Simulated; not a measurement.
# The antisite vanadium_Li in LiMgVO4 (Cmcm) at charge 0, part 2 of 2

Aim: the structure, spin and electronic states of vanadium_Li in LiMgVO4 (Cmcm) with charge 0. The model is a cell of 56 host atoms with 1 Li taken out and 1 V put in.

Plane-wave PAW DFT, PBEsol; relaxation and single points of a defect supercell.

So far: Starting point; Relaxing the atoms, PBEsol.

**3. Single point on the relaxed structure**

Level of this step: plane-wave PAW DFT, PBEsol; single point of a neutral defect supercell on the structure relaxed with PBEsol.

The relaxed structure is kept and the sampling changed to a 2×2×2 shifted mesh. This run also reports how far each state near the gap is spread, and the spin density at the nuclei.

The sampling is now a 2×2×2 shifted mesh.

q0_M2.point/input.yaml

```yaml
crystal:
  checkpoint: "../q0_M2.relax.run"
  host: checkpoint
basis:
  ecutwfc: 420
  xc_grid: 2
hamiltonian:
  xc: pbesol
kpoints:
  mp_grid: { grid: [2, 2, 2], shift: [0.5, 0.5, 0.5] }
magnetization:
  spin_polarized: true
  initial_magnetization: 2
  spin_locking: { lock_magnetization: hard }
scf:
  occupations: { method: fermi_dirac, width: 0.01 }
  max_iter: 80
output:
  forces: true
  eigenvalues: true
  charged_corrections:
    epsilon: [3.63, 3.69, 3.6]
    static_epsilon: [12.15, 8.58, 7.38]
    defect_position: [0.543823, 0.706177, 0.293823]
  eigenstates: { localisation: true }
  populations: true
  efg: {}
  band_densities: [{ bands: [v1, v1] }, { bands: [c1, c1] }]
  write_density: true
  write_potential: true
  volumetric_format: npy
checkpoint:
  read: "../q0_M2.relax.run"
  write: "../q0_M2.point.run"
  compress: false
  write_wavefunctions: false
  write_every: 100000
```

Command:

```sh
$ dft run input.yaml --threads 4 --pin off --max-ram 7536MiB --backend cpu --events-out ev --progress --plain --runs-dir out
```

Numbers of over 12 decimals in the logs are rounded to 6 here.

The program printed:

```text
[...]
crystal.checkpoint: the structure is that of <dir>, a `relax` run, at its step 7: its result, under pbesol at a charge of 0 e; 56 atoms read, 0 with a starting moment; crystal.structure_sha256 for this input is
[...]
Crystal: 56 atoms, lattice volume = 599.453 Å³
Basis set: ecut = 420 eV, 11639 PW (Γ), exchange–correlation on 144×120×144 points (8 copies of the dense FFT grid, shifted against one another)
Bands: 262, of which v1, the nominal top of the filled ones, is band 205 counted from 1 (204 counted from 0)
Symmetry: 1 space group operations
[...]
k-points: 4 of 8 (time reversal used)
[...]
Stability of the state it starts from, as read at its close in the collinear treatment: not read negative (Ritz values of 1 − χ₀K, real part plus size of imaginary part, from 0.47 to 0.68, by its mixing steps under no symmetry); [...]
Starting moments: Σ|m| = 2 μB on 56 of 56 sites; this step starts from the density that it was given
[...]
iter 1 solved again at ethr=8.96e-7 eV; its pass at ethr=3.10e-3 eV (dr2=3.67e-3 eV) is discarded
[...]
SCF iter  15: F=-60691.032588 eV  HF=-60691.032588 eV  |F-HF|=1.19e-8  |Δ(HF+E_count)|=   1.06e-8  Δρ=1.03e-6 (↑4.89e-7 ↓1.03e-6)  dr2=1.38e-8  dr2_m=1.04e-9  M=2.000 μB ∫|m|=2.776 μB  ethr=6.16e-12  ⟨swp⟩=4.2  Hψ=10562  notcnv=0
SCF 1 converged in 15 iterations: F = -60691.032588 eV  dr2 = 1.38e-8
[...]
SCF converged after 15 iterations
[...]
Magnetization: 2.0000 μB (206.0000 up, 204.0000 down)
Absolute magnetization: 2.7840 μB (∫|ρ↑−ρ↓|, with the PAW one-centre terms)
[...]
Per-site moments (μB) at R_I (Å): [(0.00013598, 0.793329), (-0.000339683, 0.776637), (-0.000340622, 0.776285), [... 53 left out ...]
Free energy (F): -60691.032588 eV
[...]
Internal energy: -60691.032588 eV  (E = F + TS)
E sigma→0 (E₀):  -60691.032588 eV
Fermi energy:    8.835797 (↑ 8.835797, ↓ 8.838035) eV
[...]
--- Forces (eV/Å), atoms counted from 1 ---
  atom   1  Li     0.00403651     0.00345765     0.00357128
  atom   2  Li    -0.00003773    -0.00589904    -0.00702976
  [... 4 atoms left out ...]
  atom   7  V     -0.00473816     0.04646997    -0.00656765
  [... 10 atoms left out ...]
  atom  18  V      0.04971310    -0.01097808     0.01645197
  atom  19  V     -0.03163325    -0.01578269    -0.03350519
  [... 3 atoms left out ...]
  atom  23  V      0.00787932     0.00333703     0.00701177
  [... 1 atom left out ...]
  atom  25  O     -0.00666037    -0.00883548     0.04042436
  [... 3 atoms left out ...]
  atom  29  O      0.02796147     0.00777685     0.00136863
  [... 1 atom left out ...]
  atom  31  O     -0.01012598    -0.01199102    -0.00122575
  [... 19 atoms left out ...]
  atom  51  O      0.00298729    -0.01128286    -0.00584001
  atom  52  O      0.00745435    -0.01578367    -0.00191555
  [... 2 atoms left out ...]
  atom  55  O     -0.00394176    -0.00856613    -0.03072580
  [... 1 atom left out ...]
  max |Σ_I F_I| component: 5.43e-5 eV/Å
--- PAW observables at the nuclei: V_zz in 10²¹ V/m², potentials from the cell's mean, atoms counted from 1 ---
  [... 12 lines on atoms farther from the defect left out ...]
  atom   7  V  V_zz =    -0.524605   η = 0.1717   by run symmetry: allowed
            electrostatic potential = -2688.355363 V   contact ρ = 65836.911499 e/Å³   contact ρ_s (e/Å³): all electrons -1.105233, valence +1.150561
  [... 20 lines on atoms farther from the defect left out ...]
  atom  18  V  V_zz =    -1.917106   η = 0.2345   by run symmetry: allowed
[...]
atom  19  V  V_zz =    -1.932265   η = 0.2012   by run symmetry: allowed
[...]
atom  23  V  V_zz =    -6.235953   η = 0.2471   by run symmetry: allowed
[...]
atom  25  O  V_zz =    -2.136295   η = 0.5140   by run symmetry: allowed
[...]
atom  29  O  V_zz =    +1.993060   η = 0.7638   by run symmetry: allowed
[...]
atom  31  O  V_zz =    -1.673620   η = 0.2358   by run symmetry: allowed
[...]
atom  51  O  V_zz =    +1.989741   η = 0.7532   by run symmetry: allowed
[...]
atom  52  O  V_zz =    -1.680080   η = 0.2360   by run symmetry: allowed
[...]
atom  55  O  V_zz =    -2.133899   η = 0.5127   by run symmetry: allowed
[...]
--- Band table (eV; the first three rows and the last of 8) ---
[...]
[... further k-points left out ...]
--- Löwdin populations: 56 sites ---
  site symbol       q [e]    m [muB]
     0     Li      2.2920     0.0012
     1     Li      2.2945     0.0010
  [... 4 atoms left out ...]
     6      V     11.9491     1.3993
  [... 10 atoms left out ...]
    17      V     11.7260     0.3812
    18      V     11.7265     0.3829
  [... 3 atoms left out ...]
    22      V     11.8236    -0.2322
  [... 1 atom left out ...]
    24      O      6.7333    -0.0409
  [... 3 atoms left out ...]
    28      O      6.9075    -0.0005
  [... 1 atom left out ...]
    30      O      6.8851     0.0111
  [... 19 atoms left out ...]
    50      O      6.9071    -0.0005
    51      O      6.8857     0.0112
  [... 2 atoms left out ...]
    54      O      6.7333    -0.0410
  [... 1 atom left out ...]
  spilling = 0.005449 (of n_electrons = 410.000000)
--- Band densities, each state counted as filled ---
  window                                       electrons  max residual (eV)  cut levels
  bands: [v1, v1]                    1.000000 + 1.000000             2.2e-6           0
  bands: [c1, c1]                    1.000000 + 1.000000             3.6e-6           0
```

Elapsed: 2.7 min, on 4 threads of Arm Neoverse V1, shared host; peak memory 3.4 GiB; 10 min of CPU time.

The column dr2 measures how far the density is from self-consistency, as an energy; F and HF (Harris–Foulkes) agree once it is small.

Under PBEsol at a 2×2×2 shifted mesh the largest force component on this structure is 0.05 eV/Å.

States next to the filling edge at the first k-point, on the run's own zero (eigenstates.tsv). The participation number counts the atoms that a state is spread over, of 56; bands count from 0.

| spin | band | energy (eV) | occupation | participation | largest share on | share |
| --- | --- | --- | --- | --- | --- | --- |
| down | 198 | 5.131 | 1.00 | 23.6 | O28 | 0.09 |
| down | 199 | 5.283 | 1.00 | 25.4 | O54 | 0.07 |
| down | 200 | 5.322 | 1.00 | 21.0 | O28 | 0.09 |
| down | 201 | 5.451 | 1.00 | 30.9 | O56 | 0.06 |
| down | 202 | 5.599 | 1.00 | 18.7 | O44 | 0.10 |
| down | 203 | 8.473 | 1.00 | 3.4 | V23 | 0.43 |
| down | 204 | 9.185 | 0.00 | 10.2 | V21 | 0.17 |
| down | 205 | 9.287 | 0.00 | 10.5 | V20 | 0.21 |
| down | 206 | 9.311 | 0.00 | 13.6 | V24 | 0.14 |
| down | 207 | 9.330 | 0.00 | 11.2 | V24 | 0.17 |
| down | 208 | 9.340 | 0.00 | 10.6 | V21 | 0.19 |
| up | 200 | 5.322 | 1.00 | 20.9 | O54 | 0.10 |
| up | 201 | 5.438 | 1.00 | 30.5 | O56 | 0.06 |
| up | 202 | 5.593 | 1.00 | 19.4 | O44 | 0.10 |
| up | 203 | 8.138 | 1.00 | 2.9 | V7 | 0.53 |
| up | 204 | 8.607 | 1.00 | 2.9 | V7 | 0.56 |
| up | 205 | 8.665 | 1.00 | 5.4 | V7 | 0.35 |
| up | 206 | 9.006 | 0.00 | 5.9 | V19 | 0.28 |
| up | 207 | 9.045 | 0.00 | 6.0 | V18 | 0.27 |
| up | 208 | 9.190 | 0.00 | 9.4 | V20 | 0.19 |
| up | 209 | 9.301 | 0.00 | 10.5 | V21 | 0.18 |
| up | 210 | 9.309 | 0.00 | 12.8 | V17 | 0.15 |

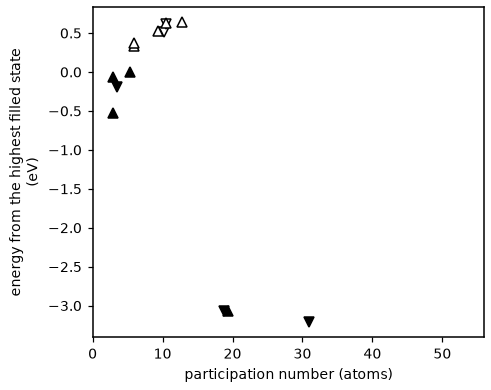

States next to the filling edge at the first k-point: energy against spread. Filled marks are occupied, open marks empty; triangles up and down are the spins.

Under PBEsol at the first k-point of a 2×2×2 shifted mesh, the highest filled state is spin up, spread over 5 of 56 atoms, and the lowest empty one, 0.34 eV above it, is spin up, spread over 6 of 56 atoms.

Löwdin populations of the atoms near the centre, and their excess over far atoms of the same element, which can also hold differences between inequivalent host sites (the log counts sites from 0):

| atom | distance from the centre (Å) | electrons | excess |
| --- | --- | --- | --- |
| V7 | 0.18 | 11.949 | 0.253 |
| O55 | 1.80 | 6.733 | -0.102 |
| O25 | 1.81 | 6.733 | -0.102 |
| O31 | 2.04 | 6.885 | 0.050 |
| O52 | 2.05 | 6.886 | 0.050 |
| V23 | 2.64 | 11.824 | 0.128 |
| O51 | 3.05 | 6.907 | 0.072 |
| O29 | 3.05 | 6.908 | 0.072 |

The largest moments in the atoms' spheres: V7 1.01, V19 0.26, V18 0.26, V23 -0.16, O55 -0.03, O25 -0.03 μB.

Contact couplings A = (2/3) μ0 ge μB gN μN ρs / (2S h), for each element's most abundant magnetic isotope:

| atom | isotope | distance from the centre (Å) | contact spin density (e/Å³) | A (MHz) |
| --- | --- | --- | --- | --- |
| V7 | 51V | 0.18 | -1.11 | -96.4 |
| V19 | 51V | 3.14 | -0.185 | -16.2 |
| V18 | 51V | 3.14 | -0.185 | -16.1 |
| V23 | 51V | 2.64 | 0.134 | 11.7 |
| O25 | 17O | 1.81 | 0.0938 | -4.2 |
| O55 | 17O | 1.80 | 0.0933 | -4.2 |
| O31 | 17O | 2.04 | -0.0357 | 1.6 |
| O52 | 17O | 2.05 | -0.0356 | 1.6 |
| Mg9 | 25Mg | 3.52 | 0.0639 | -1.3 |
| Mg14 | 25Mg | 3.53 | 0.0636 | -1.3 |

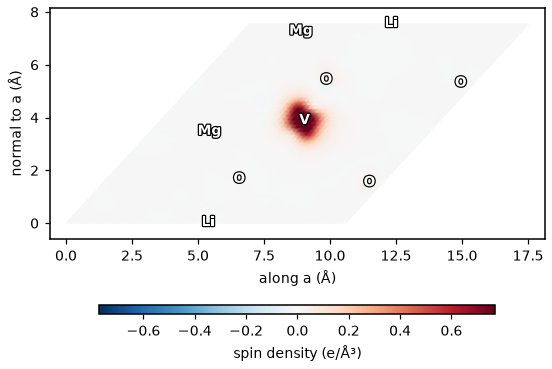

Spin density in the ac plane at fractional y = 0.706, through the centre, with atoms of V and Li and Mg and O within 0.45 Å of it.

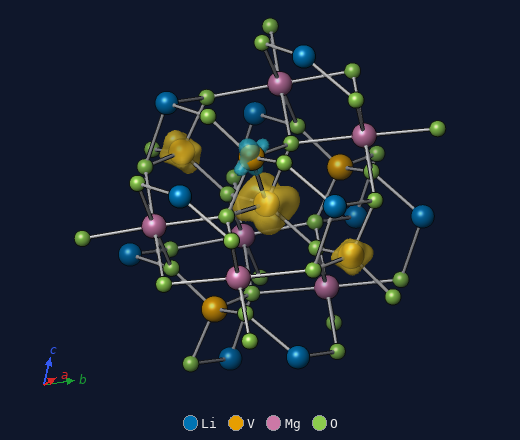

Surfaces of spin density = ±0.16 e/Å³, which hold about 50 % of the integral of its size. The two colours are the two signs. Atoms within 5.5 Å of the centre are drawn.

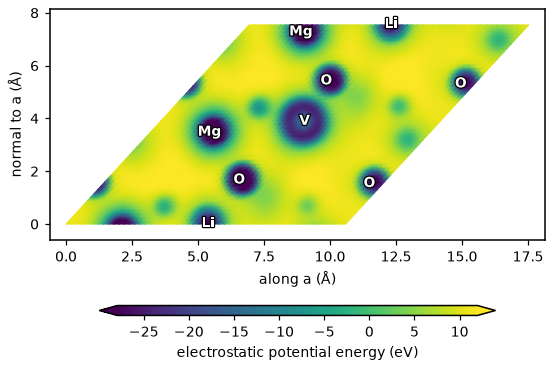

Electrostatic potential energy in the ac plane at fractional y = 0.706, through the centre, with atoms of V and Li and Mg and O within 0.45 Å of it. With pseudopotentials it is smooth inside the atoms' cores, unlike the true potential.

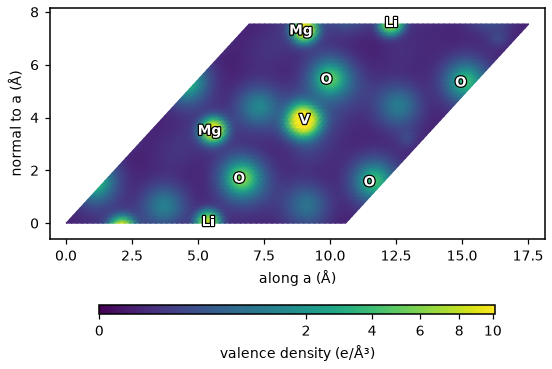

Valence density in the ac plane at fractional y = 0.706, through the centre, with atoms of V and Li and Mg and O within 0.45 Å of it. It is the smooth field of the valence electrons, not physical close to the nuclei. The colour scale is stretched toward low values.

**4. Summary of results**

| Property | Result |
| --- | --- |
| charge | 0 |
| total moment | 2.00 μB, locked in the input |
| energy gained in the first finished relaxation of this state as set up | 1.96 eV, from the randomly displaced start |
| largest displacement from the ideal sites | 0.18 Å |
| neighbours of V7 | O 1.88, O 1.89, O 1.92, O 1.92, V 2.47, V 3.14, V 3.14 Å |
| move of V7 off its site | 0.18 Å |
| highest filled state at the first k-point | spin up, spread over 5 of 56 atoms |
| lowest empty state at the first k-point | 0.34 eV above it, spin up, spread over 6 of 56 atoms |
| largest moment in an atom's sphere | 1.01 μB on V7 |
| largest contact hyperfine coupling | -96 MHz (51V, V7) |

What this shows: At charge 0 the cell relaxes by 1.96 eV from its start (a figure that depends in part on that start) in its first finished relaxation; after the last one (PBEsol) atoms stand up to 0.18 Å from the ideal sites; at the first k-point the highest filled state is spread over 5 of 56 atoms and the lowest empty one lies 0.34 eV above it. The energy fell by 1.955 eV from the randomly displaced start; against the sites as typed, V7 ends farthest off, by 0.18 Å, once the mean shift is taken out. Limits: the images are only 8.4 Å apart; PBEsol makes the gap too small and tends to spread out bound carriers.

[Logs are printed without paths, hosts, clocks, repeated set-up lines and the standing remarks that a program may print on its own settings, such as how far it seeks lower states.]

[Hosts, paths, dates, database ids (printed as entryN), source tags and the programs' standing remarks are cut or masked in the printed files.]

[A defect's name tells the site on which it was built; relaxed atoms can leave that site.]

[For some hosts the program warned that the k-mesh of the response run may be too coarse for force constants and the static dielectric constant; such warnings are not shown here.]
